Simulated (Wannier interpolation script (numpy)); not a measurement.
# How Y turns charge current into spin current

Y (space group P6₃/mmc, No. 194), a = 3.647 Å and c = 5.731 Å. PBE with spin–orbit coupling in Quantum ESPRESSO, Wannier interpolation from 4 × 4 × 3 to 88 × 88 × 66 k-points, with Fermi occupations at 300 K. σ^z_xy is the flow along x of spin along z, driven by a field along y. Values are in (ħ/e) S/cm and double in the other common unit, ħ/2e. Here x lies along a and z along c.

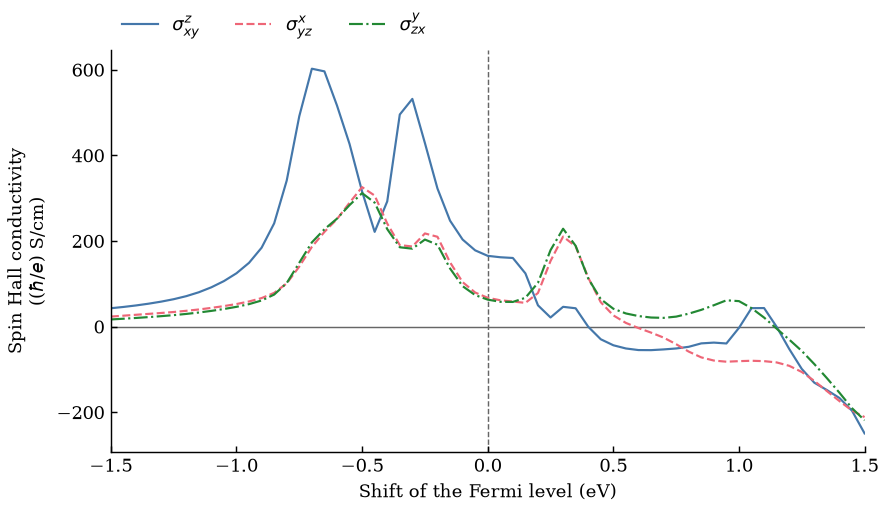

At the Fermi level the component σ^z_xy is 165 (ħ/e) S/cm. Within 0.1 eV to either side it lies between 160 and 203 (ħ/e) S/cm. σ^z_xy changes sign at about +0.40, +1.00 and +1.15 eV. σ^z_xy lies farthest from zero at −0.70 eV, with 602 (ħ/e) S/cm. Other potentials or Wannier functions can move such values by a tenth or more. Small kinks in the curve can come from the finite mesh. The other components shown are σ^x_yz = 67 and σ^y_zx = 63 (ħ/e) S/cm at the Fermi level, so the response depends on how spin and current lie to the crystal axes. Across the transition series the intrinsic value tends to be negative up to about half filling of the d shell and positive beyond. Y, with 3 valence electrons, goes against that rule. The horizontal axis shifts the Fermi level through fixed bands, a rough stand-in for doping or alloying. The sum holds the intrinsic contribution only, without scattering.

Values given without a source come from calculations.

Measured cost of this study's runs, whether or not they are used above (PBE, spin-orbit, Y, 2 atoms, cutoff 829.9 eV), on shared hosts:

| program | run | k-mesh | hardware | wall time |
| --- | --- | --- | --- | --- |
| Quantum ESPRESSO's pw.x | SCF | 7×7×4 | 4 MPI ranks of Intel Xeon Platinum 8375C at 2.90GHz (Ice Lake) | 26 s |
| Quantum ESPRESSO's pw.x | states at fixed density | 4×4×3 | 4 MPI ranks of Intel Xeon Platinum 8375C at 2.90GHz (Ice Lake) | 81 s |
| Wannier interpolation script | sums over meshes up to 88×88×66 | 4×4×3 | 4 threads of Intel Xeon Platinum 8375C at 2.90GHz (Ice Lake) | 78 s |

Each time is that of one step. Some steps read the files of earlier runs, which need not all be listed here.
